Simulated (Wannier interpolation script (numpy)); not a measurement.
# The intrinsic spin Hall effect of In

In, tetragonal, space group I4/mmm (No. 139), a = 3.251 Å and c = 4.947 Å. The run is a PBE calculation with spin–orbit coupling in the unnamed code; Wannier functions (6 × 6 × 6 k-points) carry it to the 120 × 120 × 120 points of the sum, with Fermi occupations at 300 K. σ^z_xy is the flow along x of spin along z, driven by a field along y. Values are in (ħ/e) S/cm and double in the other common unit, ħ/2e. Here x lies along a and z along c.

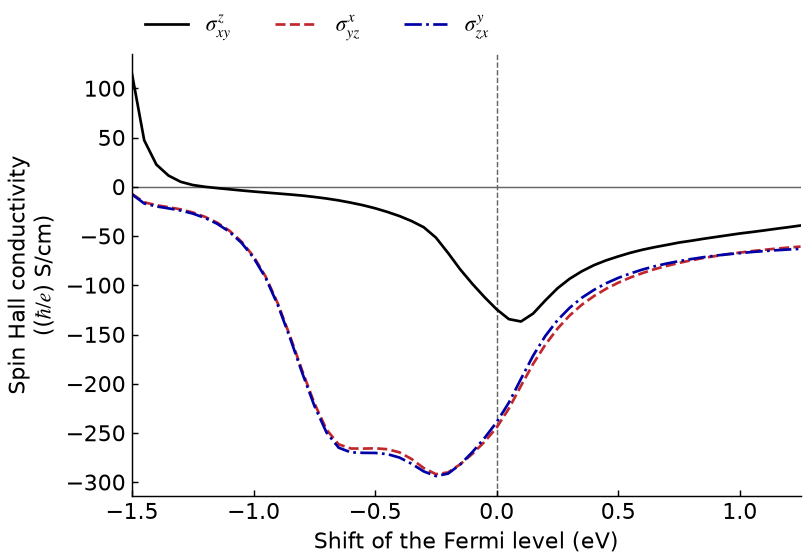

The component σ^z_xy of the neutral crystal, at zero shift, is −124 (ħ/e) S/cm. It is sensitive to the filling: within 0.1 eV to either side it ranges from −137 to −98 (ħ/e) S/cm. σ^z_xy changes sign at about −1.20 eV. Other potentials or Wannier functions can move such values by a tenth or more. Small kinks in the curve can come from the finite mesh. The other components shown are σ^x_yz = −244 and σ^y_zx = −239 (ħ/e) S/cm at the Fermi level, so the response depends on how spin and current lie to the crystal axes. The shift moves the filling alone; the bands stay those of the pure crystal. The sum holds the intrinsic contribution only, without scattering.

Measured cost: 13 s on 2 threads of Arm Neoverse V2, shared host (Wannier interpolation script, sums over meshes up to 120×120×120, PBE, spin-orbit, In, 1 atom, k-mesh 6×6×6, cutoff 420 eV). The earlier runs whose files it reads are not counted.
